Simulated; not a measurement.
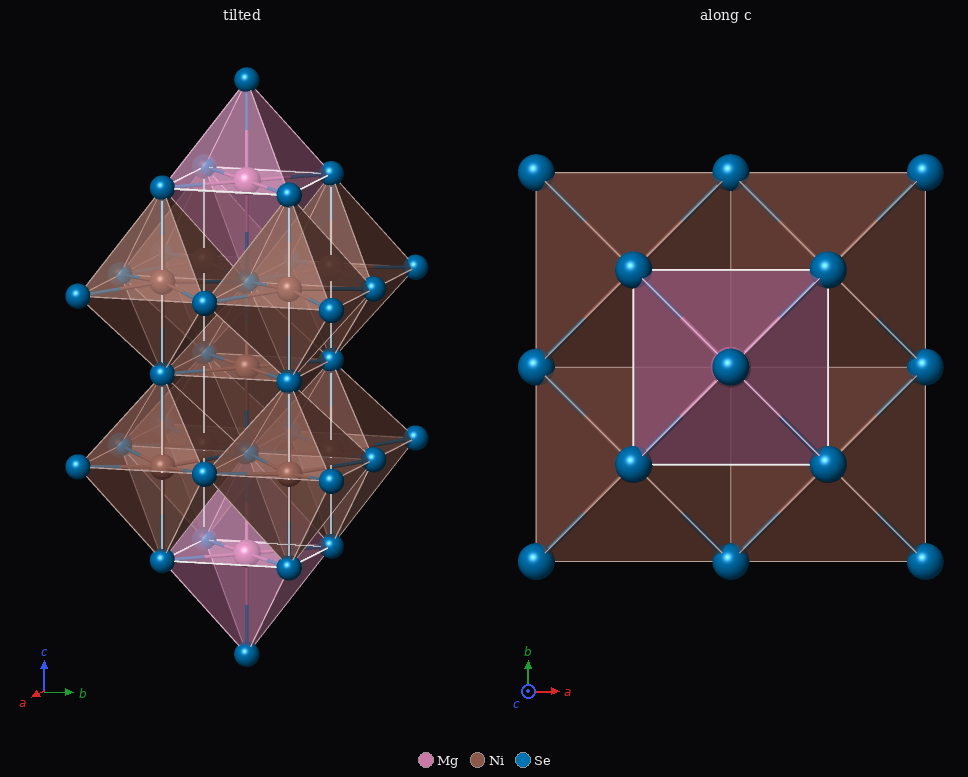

The figure gives a polyhedral picture of the atoms, viewed slightly off an axis and along the c axis. The conventional unit cell is outlined; an atom on or near a face, edge or corner is repeated at each equivalent position. A few atoms beyond the faces are included. Cell: a = 3.62 Å, b = 3.62 Å, c = 10.25 Å, α = 90.00°, β = 90.00°, γ = 90.00°.

Provenance: a structure type filled with these elements by a generator (whether the compound takes this form wasn't checked). Earlier steps of the study, as a rule a relaxation of our own, may have changed the cell and positions, so they can lie some per cent off the listed ones. An electronic-structure calculation with the program was run on it.

### Characterise what is shown.

Its composition is MgNi3Se4. Space group: P4/mmm (No. 123). Lattice: primitive tetragonal. There are 8 atoms in the cell: 1 Mg, 3 Ni, 4 Se. The polyhedra are MgSe6 octahedra and NiSe6 octahedra; they share corners and edges. Around each Mg lie six Se in a distorted octahedral arrangement at about 2.6 to 2.8 Å. Each Ni atom is coordinated by six Se in a distorted octahedral arrangement at about 2.3 to 2.6 Å. Se takes three kinds of site: 1b with six Ni in an octahedral arrangement at about 2.5 Å; 2h with five Ni and one Mg in a distorted octahedral arrangement (about 2.3 to 2.6 Å to Ni, 2.8 Å to Mg); 1a with four Mg and two Ni in an octahedral arrangement (about 2.6 Å to Mg, 2.6 Å to Ni). The bonds build a three-dimensional framework.

The calculation used DFT LDA, scalar-relativistic, plane waves, PAW, with a kinetic-energy cutoff of 420 eV, a 10×10×4 grid in reciprocal space, Gaussian smearing of 0.1 eV, no spin polarisation (a spin-restricted run, not always the ground state).

### How large a gap does the method give, if there is one?

A metal: bands cross the Fermi level.

### What are the atomic charges by Bader's partition?

Mg +1.60 e; Ni +0.33 e; Se -1.28 to -0.28 e.

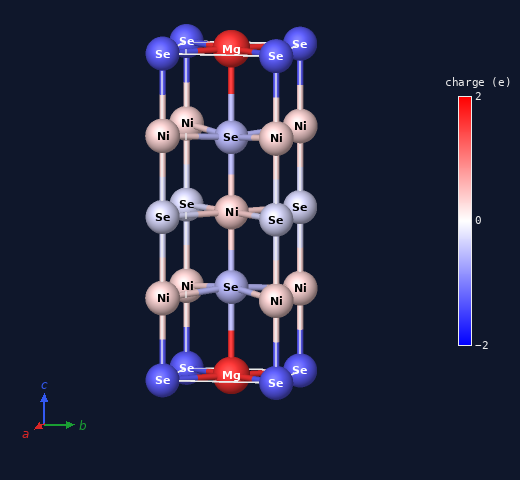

The atoms coloured by those charges. The run's cell of 8 atoms is drawn.

### Is the structure relaxed at this level of theory?

No. The largest force is 0.28 eV/Å, on Se. The pressure is -7.9 GPa, so the cell would contract.

Cost: the LDA single point behind this (8 atoms in its input) took 4.4 min of wall time on one thread of AMD EPYC (Zen 3), with a peak memory of 1.1 GiB. The command was `dft run input.yaml --threads 1 --pin off --max-ram 2560MiB --backend cpu --events-out ev --progress --plain --runs-dir out`. The host was shared, so the time is rough. The program was a development build.
